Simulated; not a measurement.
**Single-point calculation of Al$_{3}$GaN$_{4}$**

System: Al$_{3}$GaN$_{4}$ (8 atoms in the cell).
Method: DFT PBE, scalar-relativistic, plane waves, PAW, no spin polarisation.

The structure derives from a Materials Project entry. Figures and captions count atoms from 1; the log counts them from 0 in places.

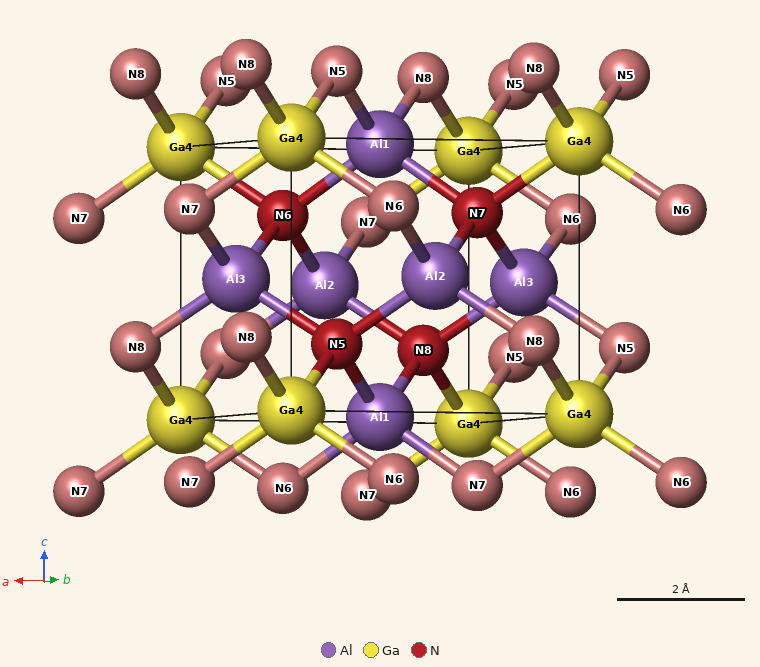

*The structure (ball-and-stick view of the cell of the calculation, seen at an oblique angle; neighbours outside the cell are drawn fainter; atoms are numbered from 1 in the order of the input).*

Near neighbours in the crystal (not all of them lie inside the picture): Al has 4 N at 2.01 Å; Ga has 4 N at 2.07 Å; N has 3 Al at 2.01 Å and 1 Ga at 2.07 Å.

Input file
```yaml
crystal:
  lattice:
    - [4.8561949693, 0.0, 0.0]
    - [0.0, 4.8561949693, 0.0]
    - [0.0, 0.0, 4.3011318843]
  atoms:
    - { symbol: Al, position: [0.5, 0.5, 0.0] }
    - { symbol: Al, position: [0.5, 0.0, 0.5] }
    - { symbol: Al, position: [0.0, 0.5, 0.5] }
    - { symbol: Ga, position: [0.0, 0.0, 0.0] }
    - { symbol: "N", position: [0.7440500565, 0.7440500565, 0.2559499435] }
    - { symbol: "N", position: [0.7440500565, 0.2559499435, 0.7440500565] }
    - { symbol: "N", position: [0.2559499435, 0.7440500565, 0.7440500565] }
    - { symbol: "N", position: [0.2559499435, 0.2559499435, 0.2559499435] }
basis:
  ecutwfc: 520.0
kpoints:
  mp_grid: { grid: [6, 6, 6] }
hamiltonian:
  xc: pbe
scf:
  occupations: { method: gaussian, width: 0.05 }
output:
  forces: true
  stress: true
  eigenvalues: true
  write_density: true
  write_potential: true
  elf: true
  volumetric_format: npy
```

Machine: 2 threads of Intel Xeon @ 2.50GHz (Skylake/Cascade Lake), 189 GiB of memory available, shared host.

Launch command:
```bash
dft run input.yaml --threads 2 --pin off --max-ram 4096MiB --backend cpu --events-out ev --progress --plain --runs-dir out
```

Output
```
Engine: dft, x86_64-unknown-linux-gnu
Pseudopotentials: kind: paw
Pseudopotential: Al, paw, valence charge 3, recommended cutoff 420 eV (normal), Al.paw
Pseudopotential: Ga, paw, valence charge 13, recommended cutoff 420 eV (normal), Ga.paw
Pseudopotential: N, paw, valence charge 5, recommended cutoff 420 eV (normal), N.paw
Functional definition: PBE
  parameter kappa = 0.804
  parameter beta = 0.06672455060314922
  exchange = pbe_x(kappa = kappa, mu = beta*pi^2/3)
  correlation = pbe_c(beta = beta)
Crystal: 8 atoms, lattice volume = 101.432 Å³
Basis set: ecut = 520 eV, 2699 PW (Γ), exchange–correlation on 80×80×64 points (8 copies of the dense FFT grid, shifted against one another)
Bands: 29, of which v1, the nominal top of the filled ones, is band 21 counted from 1 (20 counted from 0)
Symmetry: 8 space group operations
Space group: P-42m (ITA 111), of the structure as read, at distance tolerance 4.7e-5 Å
k-points: 40 of 216 (time reversal used)
Non-local potential: Al, projectors of the file, l = 0: 2, l = 1: 2, l = 2: 1
Non-local potential: Ga, projectors of the file, l = 0: 2, l = 1: 2, l = 2: 3, l = 3: 1
Non-local potential: N, projectors of the file, l = 0: 2, l = 1: 2, l = 2: 1
PAW form: soft (Blöchl's): semilocal exchange-correlation on the pseudo side does not see the compensation charge
PAW one-centre angular grid: Al, 110 points (default); XC on 64 Gauss nodes
PAW one-centre angular grid: Ga, 590 points (default); XC on 64 Gauss nodes
PAW one-centre angular grid: N, 110 points (default); XC on 64 Gauss nodes
Initial density: superposition of atomic densities (neutral atoms: chi_scale 0, normalization atom), corrected by the library's trained network
Initial wavefunctions: pseudopotential atomic-orbital guess
Functional: x = pbe(κ = 0.804, μ = 0.2195149727645171), c = pbe(β = 0.06672455060314922)
SCF iter   1: F=—  HF=-6939.177068 eV  |F-HF|=—  |Δ(HF+E_count)|=         —  Δρ=1.17e-3  dr2=1.08e-3  ethr=1.77e-3  ⟨swp⟩=7.1  Hψ=5696  notcnv=0
preconditioner: auto → Resta (q_TF=auto, 2.355 Å⁻¹)  ε∞=4.2  [insulator: Δε(μ)=1.830 eV  Ē_g=13.405 eV  σ=0.050 eV  W_gap=1.00  n_scr=26 (ndim 8)  ℏωp=23.9 eV  f_vac=0.000  D(μ)=0.00/eV (n_scr^D=0)  ε∞_Penn≈4.2]
SCF iter   2: F=—  HF=-6939.177669 eV  |F-HF|=—  |Δ(HF+E_count)|=   6.01e-4  Δρ=5.34e-4  dr2=1.60e-4  ethr=2.56e-6  ⟨swp⟩=2.2  Hψ=2300  notcnv=0  defer=2
SCF iter   3: F=—  HF=-6939.177811 eV  |F-HF|=—  |Δ(HF+E_count)|=   1.42e-4  Δρ=1.75e-4  dr2=2.36e-5  ethr=3.81e-7  ⟨swp⟩=2.8  Hψ=1944  notcnv=0  defer=2
SCF iter   4: F=—  HF=-6939.177861 eV  |F-HF|=—  |Δ(HF+E_count)|=   4.98e-5  Δρ=4.88e-5  dr2=1.74e-6  ethr=5.61e-8  ⟨swp⟩=2.2  Hψ=1715  notcnv=0  defer=2
SCF iter   5: F=—  HF=-6939.177861 eV  |F-HF|=—  |Δ(HF+E_count)|=   1.93e-7  Δρ=2.10e-5  dr2=3.32e-7  ethr=4.15e-9  ⟨swp⟩=2.0  Hψ=1852  notcnv=0  defer=2
SCF iter   6: F=-6939.177861 eV  HF=-6939.177861 eV  |F-HF|=2.19e-8  |Δ(HF+E_count)|=   1.77e-7  Δρ=6.42e-6  dr2=3.42e-8  ethr=2.38e-10  ⟨swp⟩=11.4  Hψ=7394  notcnv=0
SCF 1 converged in 6 iterations: F = -6939.177861 eV  dr2 = 3.42e-8
  greatest PAW one-centre occupation: 0.995 electrons in one spin orbital (limit 2), on the Ga atom at site 3 (counted from 0), in its partial waves of l = 2
```

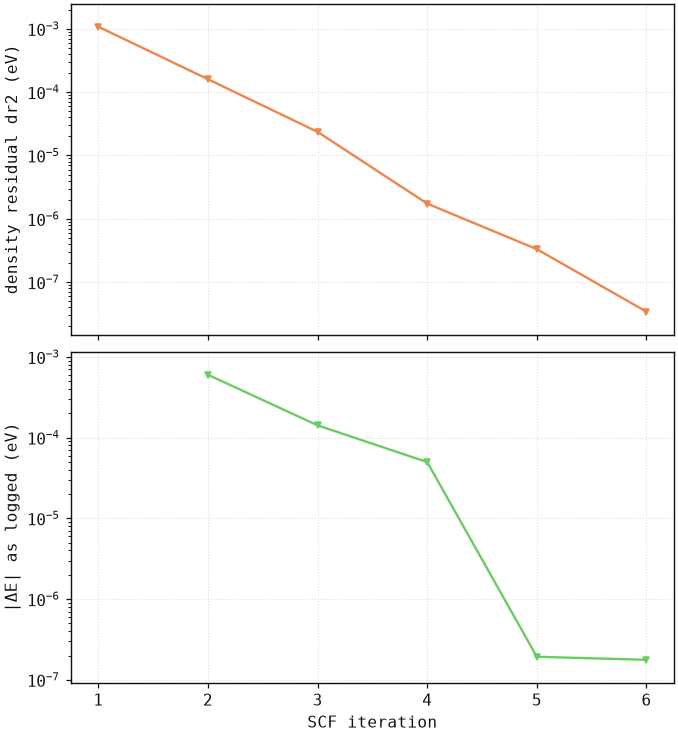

*Convergence of the self-consistent field: density residual dr2 and size of the energy change against the SCF iteration.*

The residual falls at every step.

```
SCF converged after 6 iterations
Free energy (F): -6939.177861 eV
Harris-Foulkes:  -6939.177861 eV  (|F-HF|=2.19e-8)
Internal energy: -6939.177861 eV  (E = F + TS)
E sigma→0 (E₀):  -6939.177861 eV
Fermi energy:    7.016752 eV
--- Per-component energies (eV) ---
  E_band       = -40.627070
  E_kinetic    = 696.364089
  E_local      = -3217.688798  (includes V_loc(G=0)·N_el)
  E_nonlocal   = 637.247151
  E_hartree    = 1397.392353
  E_xc         = -425.110256
  E_vxc        = -445.980351  (∫ρ·V_xc dr)
  E_paw        = -3903.117460  (= ΣΔE_a)
  E_vpaw       = -505.359765  (= ΣTr[D̂ρ^β])
  E_aug_tail   = 0.000026  (compensation charges beyond the density's cutoff)
  E_ewald      = -2124.264965
  E_smearing   = -0.000000  (= −TS)
  E_closure    = 0.000000  (closes the sum)
  Σ components = -6939.177861   (vs F -6939.177861, Δ=0.00e0)
--- Forces (eV/Å), atoms counted from 1 ---
  atom   1  Al    -0.00000000     0.00000000     0.00000000
  atom   2  Al    -0.00000000     0.00000000     0.00000000
  atom   3  Al    -0.00000000     0.00000000     0.00000000
  atom   4  Ga    -0.00000000     0.00000000     0.00000000
  atom   5  N      0.01650306     0.01650306     0.09053675
  atom   6  N      0.01650306    -0.01650306    -0.09053675
  atom   7  N     -0.01650306     0.01650306    -0.09053675
  atom   8  N     -0.01650306    -0.01650306     0.09053675
  max |Σ_I F_I| component: 1.28e-16 eV/Å
--- Stress (GPa, compression-positive) ---
      -25.490967       0.000000       0.000000
        0.000000     -25.490967      -0.000000
        0.000000      -0.000000     -12.677637
  P = ⅓ Tr σ = -21.2199 GPa (-212.199 kbar)
--- Band table (eV; the first three rows and the last of 40) ---
  k-point 0: bands = ["-8.3395", "-7.5039", "-7.5039", "-7.4897", "-7.1559", "-7.1054", "-6.0322", "-6.0322", "-5.6480", "0.4885", "1.0771", "1.9963", "3.5805", "3.5805", "4.3935", "4.4322", "4.4456", "4.4456", "5.7047", "5.7047", "6.0994", "7.9341", "8.9481", "9.3509", "9.3509", "11.2760", "13.4314", "14.0768", "16.1618"]
  k-point 1: bands = ["-8.2315", "-7.5112", "-7.5112", "-7.4826", "-7.1491", "-7.1046", "-6.0048", "-6.0048", "-5.8410", "0.6458", "1.2175", "2.1009", "3.7007", "3.7007", "4.0752", "4.1048", "4.1083", "4.1083", "5.3075", "5.5489", "5.5489", "8.7981", "9.4093", "10.0111", "10.0111", "11.5064", "13.6910", "14.3455", "15.6383"]
  k-point 2: bands = ["-7.9684", "-7.5252", "-7.5252", "-7.4502", "-7.1210", "-7.1029", "-6.3021", "-5.9498", "-5.9498", "1.0642", "1.5982", "2.4382", "3.3046", "3.4507", "3.5685", "3.5685", "4.0468", "4.0468", "4.1869", "5.1208", "5.1208", "10.1002", "10.4098", "11.4051", "11.4051", "12.0435", "13.9326", "14.8516", "14.9236"]
  k-point 39: bands = ["-7.6617", "-7.6424", "-7.6424", "-7.1650", "-7.0918", "-6.8032", "-6.2244", "-6.2244", "-6.1610", "0.0468", "0.6133", "0.6272", "0.6272", "4.8153", "4.8732", "4.9995", "4.9995", "5.5874", "5.6002", "5.6002", "5.8991", "9.6986", "11.1145", "11.1145", "11.1319", "14.3492", "14.3492", "14.3826", "14.4910"]
```

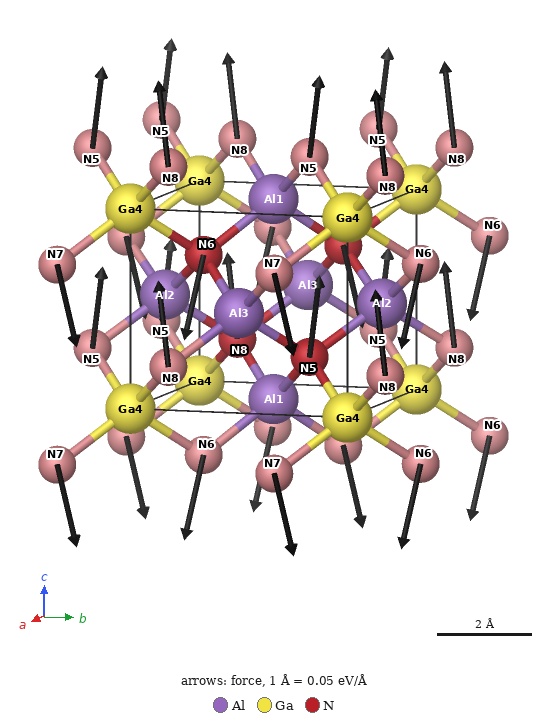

*Forces on the atoms as black arrows (ball-and-stick view of the cell of the calculation, seen slightly off an axis; neighbours outside the cell are drawn fainter; atoms are numbered from 1 in the order of the input).*

The largest act on all 4 N atoms (0.09 eV/Å). The geometry is not a stationary point of this energy.

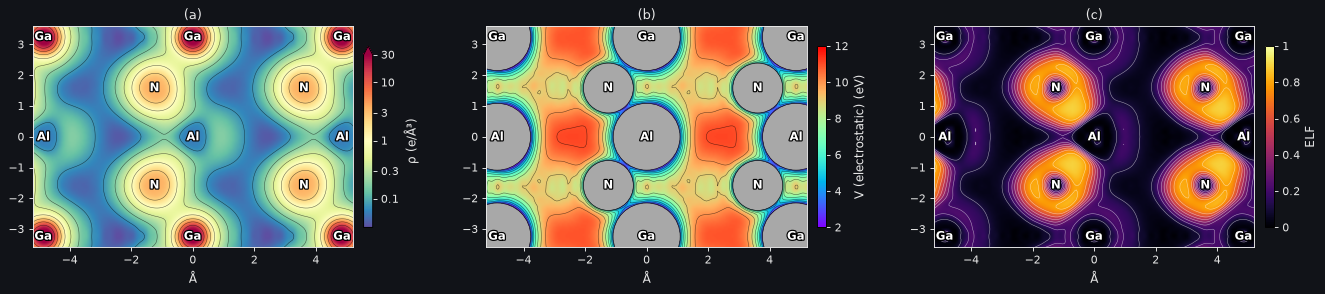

*(a) valence electron density; (b) electrostatic potential (local pseudopotential plus Hartree) felt by an electron; (c) ELF on the (101) plane of the conventional cell. Grey discs, where drawn, cover atomic cores.*

The section cuts through Al, Ga and N sites. Ga–N (2.07 Å): the density is about 0.58 e/Å³ at the midpoint; the ELF is about 0.45 at the midpoint. Away from the nuclei the density in this plane falls to 0.03 e/Å³ at its lowest. Outside the cores the potential energy rises away from the atoms and is highest about 2.0 Å from the nearest atoms; outside the discs it spans about 9 eV, and its zero is arbitrary. The fields are those of the smooth PAW valence density.

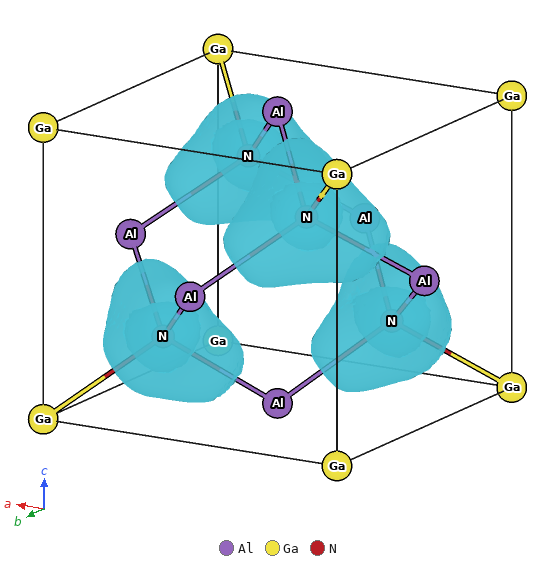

*Isosurface of the electron localisation function at 0.75 (cyan), seen at an oblique angle. Core shells and regions of very low density are left out. Sticks mark near contacts. The outline is the cell set on symmetry axes.*

Ga–N (2.07 Å): the ELF is about 0.45 at the midpoint.

Results in brief

```tsv
quantity	value
outcome	converged
space group (tolerance 0.01 Å)	P-42m (111)
electrons treated	42
free energy	−6939.1779 eV
Fermi energy	7.017 eV
gap on the k-point mesh	1.83 eV
pressure	−21.22 GPa
largest force (length of the vector)	0.093 eV/Å
wall time	15 s (CPU time 30 s)
peak memory	0.47 GiB
```
